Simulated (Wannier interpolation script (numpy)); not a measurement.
# The intrinsic spin Hall effect of ZrH

ZrH, tetragonal, space group I4̄m2 (No. 119), a = 3.288 Å and c = 5.009 Å. The run is an LDA calculation with spin–orbit coupling in the unnamed code; Wannier functions (6 × 6 × 6 k-points) carry it to the 96 × 96 × 96 points of the sum, with Fermi occupations at 300 K. Here σ^z_xy means spin along z carried along x by a field along y, in units of (ħ/e) S/cm; papers that use ħ/2e print twice the number. Here x lies along a and z along c.

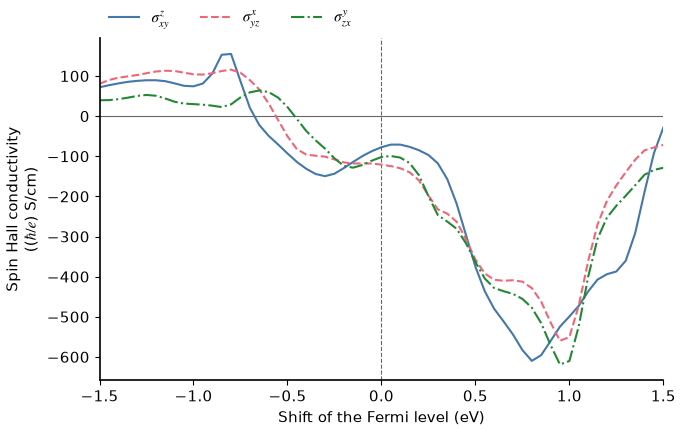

The component σ^z_xy of the neutral crystal, at zero shift, is −78 (ħ/e) S/cm. A shift by up to 0.1 eV either way takes it anywhere between −99 and −71 (ħ/e) S/cm. σ^z_xy changes sign at about −0.70 eV. σ^z_xy lies farthest from zero at +0.80 eV, with −610 (ħ/e) S/cm. Other potentials or Wannier functions can move such values by a tenth or more. Small kinks in the curve can come from the finite mesh. The other components shown are σ^x_yz = −121 and σ^y_zx = −102 (ħ/e) S/cm at the Fermi level, so the response depends on how spin and current lie to the crystal axes. The shift moves the filling alone; the bands stay those of the pure crystal. This is the intrinsic part alone; skew scattering and side jump are left out. Whether ZrH takes this structure at room conditions isn't tested here.

Measured cost: 64 s on 4 threads of Intel Xeon Platinum 8488C (Sapphire Rapids), shared host (Wannier interpolation script, sums over meshes up to 96×96×96, LDA, spin-orbit, ZrH, 2 atoms, k-mesh 6×6×6, cutoff 420 eV). The earlier runs whose files it reads are not counted.
